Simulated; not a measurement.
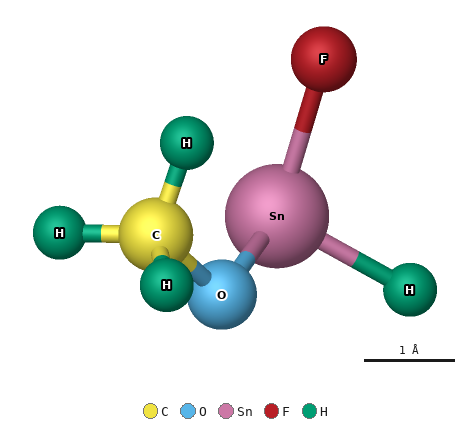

**Figure 1.** The input geometry (ball-and-stick view, seen at a tilt). Sticks mark near contacts. Bond lengths as drawn: C–H 1.09 to 1.10 Å, C–O 1.41 Å, F–Sn 1.94 Å, H–Sn 1.74 Å and O–Sn 1.96 Å.

# CH4FOSn (charge +1): single-point calculation

- system: CH4FOSn, charge +1, multiplicity 5
- method: UKS RPBE/def2-SVP

Some settings of this run were made unusual or wrong on purpose. The geometry comes from this level: PBE0-D4/def2-TZVP.

Input
```yaml
crystal:
  periodic: [false, false, false]
  atoms:
    - {symbol: C, position_ang: [-0.766842, 0.681885, -0.719585]}
    - {symbol: O, position_ang: [-0.525094, -0.614152, -0.224241]}
    - {symbol: Sn, position_ang: [1.227179, -1.207644, 0.429407]}
    - {symbol: F, position_ang: [1.861490, 0.366629, 1.361360]}
    - {symbol: H, position_ang: [-0.483091, 0.767023, -1.775202]}
    - {symbol: H, position_ang: [-0.239540, 1.455055, -0.150701]}
    - {symbol: H, position_ang: [-1.841641, 0.872276, -0.644882]}
    - {symbol: H, position_ang: [0.859639, -2.378173, 1.667943]}
basis:
  gaussian: {orbitals: def2-SVP, nuclear_model: gaussian}
total_charge: 1
magnetization: {spin_polarized: true, initial_magnetization: 4}
hamiltonian: {xc: {name: RPBE}}
```

Hardware: 4 threads of Arm Neoverse V2, 23 GiB of memory available, shared host.

Command:
```bash
dft run in.yaml --threads 4 --pin off --events-out ev --progress --plain --max-ram 10444MiB
```

Log
```
Functional definition: RPBE
  name "RPBE"
  cite "Hammer, Hansen & Nørskov, Phys. Rev. B 59, 7413 (1999) doi:10.1103/PhysRevB.59.7413"
  cite "Perdew, Burke & Ernzerhof, Phys. Rev. Lett. 77, 3865 (1996) doi:10.1103/PhysRevLett.77.3865"
  parameter kappa = 0.804
  parameter beta = 0.06672455060314922
  exchange = rpbe_x(kappa = kappa, mu = beta*pi^2/3)
  correlation = pbe_c(beta = beta)
972 factors; their error is unknown
mean field evaluation 1: about -11649.3986 eV, gradient 7.4e1 eV
mean field evaluation 2: about -11363.2358 eV, gradient 2.3e2 eV
mean field evaluation 4: about -11594.5774 eV, gradient 1.2e2 eV
mean field evaluation 8: about -11676.5067 eV, gradient 7.2e0 eV
mean field evaluation 16: about -11676.8499 eV, gradient 3.9e-2 eV
mean field evaluation 32: about -11676.8500 eV, gradient 1.8e-4 eV
mean field evaluation 64: about -11676.6984 eV, gradient 3.3e0 eV
mean field evaluation 96: about -11675.8887 eV, gradient 3.9e0 eV
mean field evaluation 128: about -11676.8457 eV, gradient 4.0e-1 eV
mean field -11676.84995608 eV, -429.1163210326 hartree, gradient 5.6e-6 eV, S^2 6.006347; 10 other end points of the search recorded, 0 dependent functions left out
reference -11676.84999737 eV, -429.1163225502 hartree; 26, 22 occupied and 62, 66 virtual orbitals, 972 factors
Total energy: -11676.84999737 eV, -429.1163225502 hartree
```

What the run reported

- outcome: converged
- total energy: −11676.8500 eV
- ⟨S²⟩: 6.006
- SCF solution under orbital rotations: stable
- wall time: 6 s (CPU time 20 s)
- peak memory: 0.19 GiB

A setting was made wrong on purpose: spin. The run converged all the same; its numbers are those of the faulty input and shouldn't be used.
